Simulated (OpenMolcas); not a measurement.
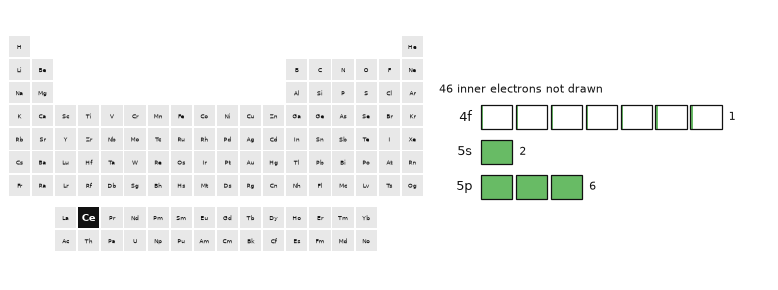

**Figure 1.** Left, the place of cerium in the periodic table; right, the outer shells of the leading configuration of the lowest level: a box for each of the 2l + 1 orbitals, shaded by the share of the shell that is filled, with the electron count at the right.

## Multiconfigurational calculation for Ce³⁺

Ce³⁺, among 12 point charges of −0.5 e at 2.28 Å, cuboctahedron (Oh), whose field is part of the energies. Computed at this level: state-averaged SS-CASPT2, IPEA shift 0.25, imaginary shift 0.1 hartree, closed shells 5s 5p correlated, active space 1 electron in the shell 4f, basis ANO-RCC-VDZP, DKH2 scalar Hamiltonian, spin-orbit coupling by RASSI with atomic mean-field integrals (OpenMolcas).

Input:
```
&GATEWAY
Coord
1

Ce 0.0 0.0 0.0
Basis=ANO-RCC-VDZP
Group=XYZ
NoMove
AngMom=0.0 0.0 0.0
AMFI
XField
6 Angstrom 0
1.612203 1.612203 0.000000 -0.500000
1.612203 -1.612203 0.000000 -0.500000
0.000000 1.612203 1.612203 -0.500000
0.000000 1.612203 -1.612203 -0.500000
1.612203 0.000000 1.612203 -0.500000
1.612203 0.000000 -1.612203 -0.500000
&SEWARD
&RASSCF
FileOrb=start.orb
Symmetry=2
Spin=2
nActEl=1 0 0
Inactive=15 12
Ras2=0 7
CIRoot=7 7 1
SDav=7
CIMx=300
Iter=120 100
PrWF=0.3
OrbListing=Nothing
MaxOrb=0
>>> COPY $Project.JobIph JOB001
&RASSI
NrOfJobIphs=1 7
1 2 3 4 5 6 7
IphNames
JOB001
EJob
SpinOrbit
DIPRint=1.0
SOCoupling=1000.0
Subsets=2
Property=9
'ANGMOM' 1 'ANGMOM' 2 'ANGMOM' 3 'MLTPL  1' 1 'MLTPL  1' 2 'MLTPL  1' 3
'AMFI' 1 'AMFI' 2 'AMFI' 3
SOProperty=3
'ANGMOM' 1 'ANGMOM' 2 'ANGMOM' 3
>>> COPY JOB001 $Project.JobIph
&CASPT2
Multistate=7 1 2 3 4 5 6 7
NoMult
Frozen=14 9
IPEA=0.25
Imaginary=0.1
MaxIter=60
WThr=0.0 0.3 0.05
PrWF=0.5
NoMix
```

The file start.orb holds starting orbitals from an earlier step. A driver script formed the levels outside the program, from RASSI's spin-orbit matrix and the CASPT2 energies (for multi-state variants, the effective Hamiltonian), averaged over the components of each term or state. The log and the time are those of the CASPT2 step.

Launched with:
```bash
OMP_NUM_THREADS=1 MOLCAS_MEM=2252 MOLCAS_PROJECT=a pymolcas a.inp > a.log  # once for each step of the input, in one work folder
```

Output (extracts):
```
--- CASPT2 ---
Orbital specifications:
      -----------------------

      Symmetry species                           1   2
                                                ag  au
      Frozen orbitals                           14   9
      Inactive orbitals                          1   3
      Active orbitals                            0   7
      Secondary orbitals                        21  13
      Deleted orbitals                           0   0
      Number of basis functions                 36  32
Type of calculation                        SS-CASPT2
      Fock operator                              state-specific
      IPEA shift                                 0.25
      Real shift                                 0.00
      Imaginary shift                            0.10
      The input orbitals will be transformed to quasi-canonical
Reference energy:       -8856.2278744803
      E2 (Non-variational):      -0.1715321820
      Shift correction:          -0.0001795393
      E2 (Variational):          -0.1717117213
      Total energy:           -8856.3995862016
      Residual norm:              0.0000006024
      Reference weight:           0.94909
      Contributions to the CASPT2 correlation energy
      Active & Virtual Only:          0.0000000000
      One Inactive Excited:          -0.0261116475
      Two Inactive Excited:          -0.1454205345
Reference energy:       -8856.2278744803
      E2 (Non-variational):      -0.1715308467
      Shift correction:          -0.0001795217
      E2 (Variational):          -0.1717103683
      Total energy:           -8856.3995848486
      Residual norm:              0.0000006022
      Reference weight:           0.94909
      Contributions to the CASPT2 correlation energy
      Active & Virtual Only:          0.0000000000
      One Inactive Excited:          -0.0261098699
      Two Inactive Excited:          -0.1454209768
::    CASPT2 Root  1     Total energy:  -8856.39958620
::    CASPT2 Root  2     Total energy:  -8856.39958485
::    CASPT2 Root  3     Total energy:  -8856.39958583
::    CASPT2 Root  4     Total energy:  -8856.39753637
::    CASPT2 Root  5     Total energy:  -8856.39792387
::    CASPT2 Root  6     Total energy:  -8856.39778385
::    CASPT2 Root  7     Total energy:  -8856.39792390
```

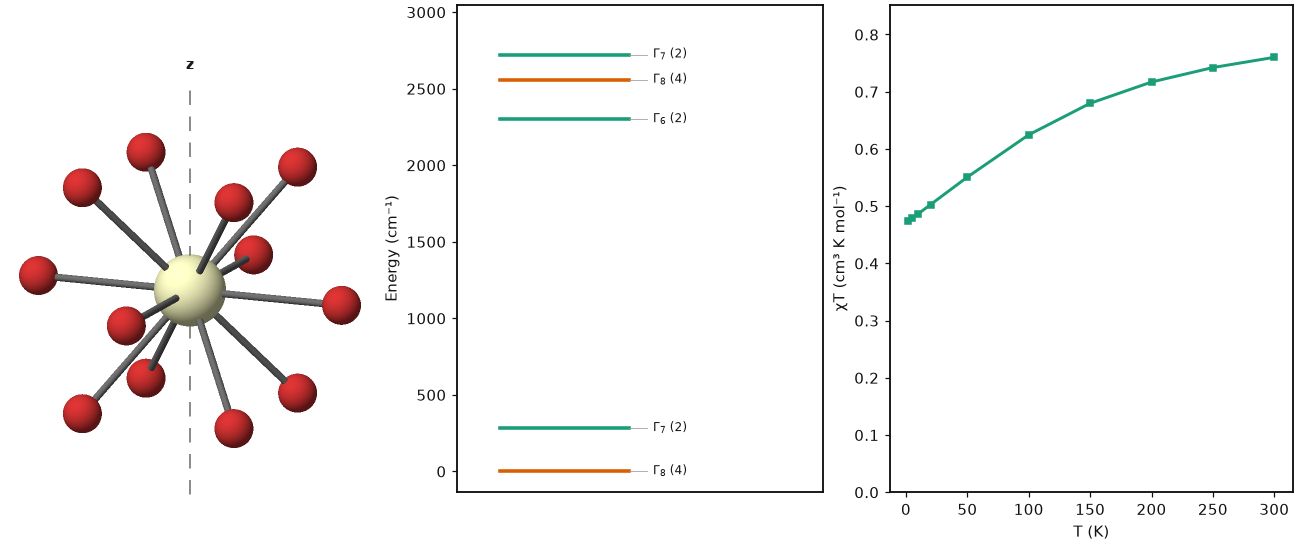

**Figure 2.** Ce³⁺ (4f) among 12 point charges of −0.5 e at 2.28 Å, arranged as: cuboctahedron (Oh), with its levels and susceptibility. Labels give the representation in O, Td, D4 or D3 as the site allows (double group for half-integer spin) where it could be assigned and, in brackets, the degeneracy; spin-free states, where drawn, share the zero of the spin-orbit levels. Powder susceptibility by Van Vleck's formula. The ground level is Γ₈, 4-fold degenerate, 100 % from states of spin multiplicity 2, effective J = 2.51, with |mJ| = 1/2 the largest share (50 %). The next level lies at 282 cm⁻¹ (Γ₇). The lowest J multiplet spreads over 282 cm⁻¹. χT is 0.474 cm³ K mol⁻¹ at 2 K and 0.760 at 300 K, an effective moment of 2.47 μB.

Key numbers:

- outcome: converged
- energy of the lowest spin-free term: −8856.39959 hartree
- energy of the lowest spin-orbit level: −8856.40534 hartree
- CASPT2 correlation energy: −0.1717 hartree
- largest spread among components of a term: 30.7 cm⁻¹
- lowest reference weight: 0.949
- hardware: 1 CPU thread, shared host
- wall time: 1.3 s

Notes:

To bear in mind: point charges have no covalency.
